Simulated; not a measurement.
**AsH2 (doublet): correlated methods under varied settings at distance As1–H3 = 1.818 Å**

What do other methods and options give for AsH2 (doublet) at this geometry, and how long do they take?

Method: the settings change from run to run; program: unnamed code, Gaussian basis.

17 further runs of the same task are left out: 13 that didn't finish, 4 set aside as unsound or not needed. Runs told in other sessions of the task aren't counted.

**1. What is computed**

The geometry derives from a PBE0/def2-TZVP stationary point (not a proven minimum). One bond is set to the value named and the two fragments are kept rigid. No spin-orbit coupling is included. The filled d shell of As may be among the frozen orbitals whatever the setting's name suggests.

3 atoms, charge 0, spin multiplicity 2.

Atoms are counted from 1 here; the program's logs count them from 0.

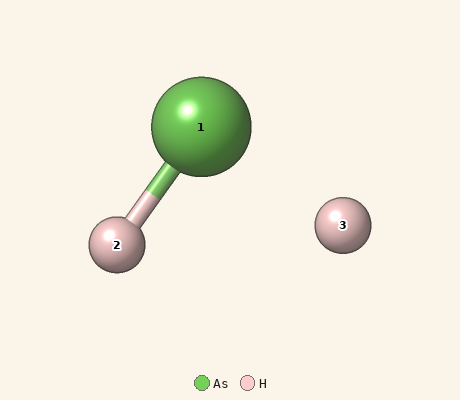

The geometry (arsenic green, hydrogen pink); atoms are numbered from 1 in the order of the file.

Geometry (Å):

```xyz
3
AsH2
As    0.00000   -0.03079   -0.00272
H     0.00000    1.04182   -1.08861
H     0.00000    1.24678    1.29070
```

**2. HF (ROHF)/6-31G**

Contents of in.yaml:

```yaml
crystal:
  periodic: [false, false, false]
  atoms:
    - {symbol: As, position_ang: [0.000000, -0.030789, -0.002719]}
    - {symbol: H, position_ang: [0.000000, 1.041816, -1.088614]}
    - {symbol: H, position_ang: [0.000000, 1.246780, 1.290704]}
basis:
  gaussian: {orbitals: 6-31G}
magnetization: {spin_polarized: false, initial_magnetization: 1}
hamiltonian: {xc: hf}
output: {orbitals: {seedname: orbitals}}
```

Run with:

```
dft run in.yaml --threads 1 --pin off --events-out ev --progress --plain --max-ram 2393MiB
```

The log of the run:

```text
Functional definition: HF
  name "HF"
  cite "Fock, Z. Phys. 61, 126 (1930) doi:10.1007/BF01340294"
  parent pbe
  exchange = exact_x
  correlation = 0
316 factors; integrals over basis functions are off by at most 5.5e-4 eV
mean field evaluation 1: about -60816.0347 eV, gradient 5.9e0 eV
mean field evaluation 2: about -60816.0516 eV, gradient 6.0e0 eV
mean field evaluation 4: about -60816.2749 eV, gradient 6.9e-1 eV
mean field evaluation 8: about -60816.2761 eV, gradient 3.3e-4 eV
mean field -60816.27613629 eV, -2234.9569252560 hartree, gradient 1.5e-5 eV, S^2 0.750000; 0 other end points of the search recorded, 0 dependent functions left out
reference -60816.27613629 eV, -2234.9569252560 hartree; 18, 17 occupied and 15, 16 virtual orbitals, 316 factors
Total energy: -60816.27613629 eV, -2234.9569252560 hartree
```

Run time: 0.24 s. Hardware: 1 thread of Arm Neoverse V2, shared host.

**3. MP2 on ROHF/def2-TZVP**

in.yaml: that of step 2 with these lines changed.

```diff
@@ -7,5 +7,5 @@
 basis:
-  gaussian: {orbitals: 6-31G}
+  gaussian: {orbitals: def2-TZVP}
 magnetization: {spin_polarized: false, initial_magnetization: 1}
-hamiltonian: {xc: hf}
-output: {orbitals: {seedname: orbitals}}
+correlation: {method: mp2, electrons: outside_noble_gas}
+accuracy: high
```

The command is unchanged.

The log of the run:

```text
Functional definition: HF
  name "HF"
  cite "Fock, Z. Phys. 61, 126 (1930) doi:10.1007/BF01340294"
  parent pbe
  exchange = exact_x
  correlation = 0
853 factors; integrals over basis functions are off by at most 4.6e-9 eV
mean field evaluation 1: about -60825.7250 eV, gradient 6.8e0 eV
mean field evaluation 2: about -60825.7275 eV, gradient 6.8e0 eV
mean field evaluation 4: about -60826.0365 eV, gradient 1.2e0 eV
mean field evaluation 8: about -60826.0407 eV, gradient 8.5e-4 eV
mean field -60826.04065733 eV, -2235.3157647857 hartree, gradient 1.8e-8 eV, S^2 0.750000; 0 other end points of the search recorded, 0 dependent functions left out
mean field evaluation 16: about -60825.7418 eV, gradient 5.8e0 eV
mean field evaluation 32: about -60825.7998 eV, gradient 2.5e0 eV
14 core orbitals not correlated: weight in the atoms' cores, before any rotation towards them, 1.000 or more for the frozen orbitals, at most 0.000 for the correlated occupied ones
reference -60826.04065733 eV, -2235.3157647857 hartree; 4, 3 occupied and 42, 43 virtual orbitals, 853 factors
second order -3.37689355 eV of doubles, -0.07183428 eV of singles
Total energy: -60829.48938516 eV, -2235.4425031957 hartree
```

Wall time 1.2 s (1 thread of Arm Neoverse V2, shared host).

**4. HF (ROHF)/cc-pVDZ**

in.yaml: that of step 3 with these lines changed.

```diff
@@ -7,5 +7,6 @@
 basis:
-  gaussian: {orbitals: def2-TZVP}
+  gaussian: {orbitals: cc-pVDZ}
 magnetization: {spin_polarized: false, initial_magnetization: 1}
-correlation: {method: mp2, electrons: outside_noble_gas}
+hamiltonian: {xc: hf}
 accuracy: high
+output: {orbitals: {seedname: orbitals}}
```

The command is unchanged.

The log of the run:

```text
Functional definition: HF
  name "HF"
  cite "Fock, Z. Phys. 61, 126 (1930) doi:10.1007/BF01340294"
  parent pbe
  exchange = exact_x
  correlation = 0
721 factors; integrals over basis functions are off by at most 4.7e-9 eV
mean field evaluation 1: about -60824.9441 eV, gradient 6.3e0 eV
mean field evaluation 2: about -60824.9507 eV, gradient 6.4e0 eV
mean field evaluation 4: about -60825.2083 eV, gradient 4.5e-1 eV
mean field evaluation 8: about -60825.2094 eV, gradient 7.6e-5 eV
mean field -60825.20944302 eV, -2235.2852182234 hartree, gradient 2.7e-8 eV, S^2 0.750000; 0 other end points of the search recorded, 0 dependent functions left out
reference -60825.20944302 eV, -2235.2852182234 hartree; 18, 17 occupied and 19, 20 virtual orbitals, 721 factors
Total energy: -60825.20944302 eV, -2235.2852182234 hartree
```

Wall time 0.6 s (1 thread of Arm Neoverse V2, shared host).

**5. NEVPT2(3,5)/cc-pVDZ**

in.yaml: that of step 4 with these lines changed.

```diff
@@ -9,4 +9,4 @@
 magnetization: {spin_polarized: false, initial_magnetization: 1}
-hamiltonian: {xc: hf}
-accuracy: high
-output: {orbitals: {seedname: orbitals}}
+hamiltonian: {pseudopotentials: {relativity: scalar}}
+correlation: {method: sc_nevpt2, electrons: valence, active_space: {window: {electrons: 3, orbitals: 5}, states: [{multiplicity: 2, weights: [1, 0.5, 1, 1]}]}}
+output: {forces: true}
```

Launched as before.

The log of the run:

```text
Functional definition: HF
  name "HF"
  cite "Fock, Z. Phys. 61, 126 (1930) doi:10.1007/BF01340294"
  parent pbe
  exchange = exact_x
  correlation = 0
708 factors; integrals over basis functions are off by at most 2.2e-7 eV
mean field evaluation 1: about -61352.9357 eV, gradient 6.3e0 eV
mean field evaluation 2: about -61352.9457 eV, gradient 6.3e0 eV
mean field evaluation 4: about -61353.1997 eV, gradient 4.4e-1 eV
mean field evaluation 8: about -61353.2013 eV, gradient 1.2e-4 eV
mean field -61353.20131399 eV, -2254.6885615958 hartree, gradient 1.2e-6 eV, S^2 0.750000; 0 other end points of the search recorded, 0 dependent functions left out
reference -61353.20131399 eV, -2254.6885615958 hartree; 18, 17 occupied and 19, 20 virtual orbitals, 708 factors
state -61353.85873073 eV, -2254.7127212154 hartree
state -61350.09619190 eV, -2254.5744504637 hartree
state -61349.15733093 eV, -2254.5399479592 hartree
state -61348.12179756 eV, -2254.5018928099 hartree
state -61353.85873073 eV, -2254.7127212154 hartree; corrected -61356.67362568 eV, -2254.8161666967 hartree
state -61350.09619190 eV, -2254.5744504637 hartree; corrected -61353.04341439 eV, -2254.6827588923 hartree
state -61349.15733093 eV, -2254.5399479592 hartree; corrected -61351.92070402 eV, -2254.6415000474 hartree
state -61348.12179756 eV, -2254.5018928099 hartree; corrected -61350.96046156 eV, -2254.6062117878 hartree
the calculation of the forces begins
Total energy: -61353.16471385 eV, -2254.6872165652 hartree
Relativity: scalar
Atom 0 at     0.000000    -0.030789    -0.002719 Å, force    -0.000000    -0.493657    -0.969996 eV/Å
Atom 1 at     0.000000     1.041816    -1.088614 Å, force     0.000000    -0.228096     0.283063 eV/Å
Atom 2 at     0.000000     1.246780     1.290704 Å, force     0.000000     0.721752     0.686933 eV/Å
Dipole moment:     0.000000    -0.019233    -0.106525 e Å
```

Wall time 3.3 s (1 thread of Arm Neoverse V2, shared host).

From the report: 22 determinants; active occupations (of the averaged states) 1.50, 0.91, 0.58, 0.01, 0.00.

**6. CASCI(3,7)/cc-pVDZ**

Contents of in.yaml:

```yaml
crystal:
  periodic: [false, false, false]
  atoms:
    - {symbol: As, position_ang: [0.000000, -0.030789, -0.002719]}
    - {symbol: H, position_ang: [0.000000, 1.041816, -1.088614]}
    - {symbol: H, position_ang: [0.000000, 1.246780, 1.290704]}
basis:
  gaussian: {orbitals: cc-pVDZ}
magnetization: {spin_polarized: false, initial_magnetization: 1}
correlation: {active_space: {window: {electrons: 3, orbitals: 7}, fixed_orbitals: true}}
accuracy: high
scf: {lower_state_search: light}
output: {forces: true}
```

Launched as before.

The log of the run:

```text
Functional definition: HF
  name "HF"
  cite "Fock, Z. Phys. 61, 126 (1930) doi:10.1007/BF01340294"
  parent pbe
  exchange = exact_x
  correlation = 0
721 factors; integrals over basis functions are off by at most 4.7e-9 eV
mean field evaluation 1: about -60824.9441 eV, gradient 6.3e0 eV
mean field evaluation 2: about -60824.9507 eV, gradient 6.4e0 eV
mean field evaluation 4: about -60825.2083 eV, gradient 4.5e-1 eV
mean field evaluation 8: about -60825.2094 eV, gradient 7.6e-5 eV
mean field -60825.20944302 eV, -2235.2852182234 hartree, gradient 2.7e-8 eV, S^2 0.750000; 0 other end points of the search recorded, 0 dependent functions left out
reference -60825.20944302 eV, -2235.2852182234 hartree; 18, 17 occupied and 19, 20 virtual orbitals, 721 factors
state -60825.49336912 eV, -2235.2956523151 hartree
the calculation of the forces begins
mean field evaluation 16: about -60825.2094 eV, gradient 2.7e-8 eV
Total energy: -60825.49336912 eV, -2235.2956523151 hartree
Atom 0 at     0.000000    -0.030789    -0.002719 Å, force    -0.000000     1.854782     1.613135 eV/Å
Atom 1 at     0.000000     1.041816    -1.088614 Å, force     0.000000    -0.119053     0.267668 eV/Å
Atom 2 at     0.000000     1.246780     1.290704 Å, force     0.000000    -1.735729    -1.880803 eV/Å
Dipole moment:    -0.000000     0.008249    -0.079669 e Å
```

Run time: 1.2 s. Hardware: 1 thread of Arm Neoverse V2, shared host.

From the report: 51 determinants; active occupations 1.97, 1.00, 0.02, 0.00, 0.00, 0.00, 0.00.

**7. CASCI(3,7)/def2-mTZVP**

Contents of in.yaml:

```yaml
crystal:
  periodic: [false, false, false]
  atoms:
    - {symbol: As, position_ang: [0.000000, -0.030789, -0.002719]}
    - {symbol: H, position_ang: [0.000000, 1.041816, -1.088614]}
    - {symbol: H, position_ang: [0.000000, 1.246780, 1.290704]}
basis:
  gaussian: {orbitals: def2-mTZVP}
magnetization: {spin_polarized: false, initial_magnetization: 1}
correlation: {active_space: {window: {electrons: 3, orbitals: 7}, fixed_orbitals: true, states: [{multiplicity: 2, weights: [1, 1, 0.5, 1]}]}}
output: {forces: true}
```

The command is unchanged.

The log of the run:

```text
Functional definition: HF
  name "HF"
  cite "Fock, Z. Phys. 61, 126 (1930) doi:10.1007/BF01340294"
  parent pbe
  exchange = exact_x
  correlation = 0
618 factors; integrals over basis functions are off by at most 1.7e-7 eV
mean field evaluation 1: about -60825.5362 eV, gradient 6.6e0 eV
mean field evaluation 2: about -60825.5362 eV, gradient 6.6e0 eV
mean field evaluation 4: about -60825.8205 eV, gradient 1.1e0 eV
mean field evaluation 8: about -60825.8231 eV, gradient 1.8e-5 eV
mean field -60825.82313462 eV, -2235.3077709735 hartree, gradient 1.5e-6 eV, S^2 0.750000; 0 other end points of the search recorded, 0 dependent functions left out
reference -60825.82313462 eV, -2235.3077709735 hartree; 18, 17 occupied and 24, 25 virtual orbitals, 618 factors
state -60826.07152792 eV, -2235.3168992588 hartree
state -60822.70120998 eV, -2235.1930423591 hartree
state -60821.14408512 eV, -2235.1358190760 hartree
state -60819.56862452 eV, -2235.0779219670 hartree
the calculation of the forces begins
Total energy: -60822.54668714 eV, -2235.1873637494 hartree
Atom 0 at     0.000000    -0.030789    -0.002719 Å, force    -0.000000     0.461258    -0.399371 eV/Å
Atom 1 at     0.000000     1.041816    -1.088614 Å, force    -0.000000    -0.451449     0.159472 eV/Å
Atom 2 at     0.000000     1.246780     1.290704 Å, force     0.000000    -0.009810     0.239899 eV/Å
Dipole moment:     0.000000    -0.025911    -0.108639 e Å
```

It took 0.78 s on 1 thread of Arm Neoverse V2, shared host.

From the report: 72 determinants; active occupations (of the averaged states) 1.41, 1.14, 0.44, 0.00, 0.00, 0.00, 0.00.

(Continued in part 2 of 2.)
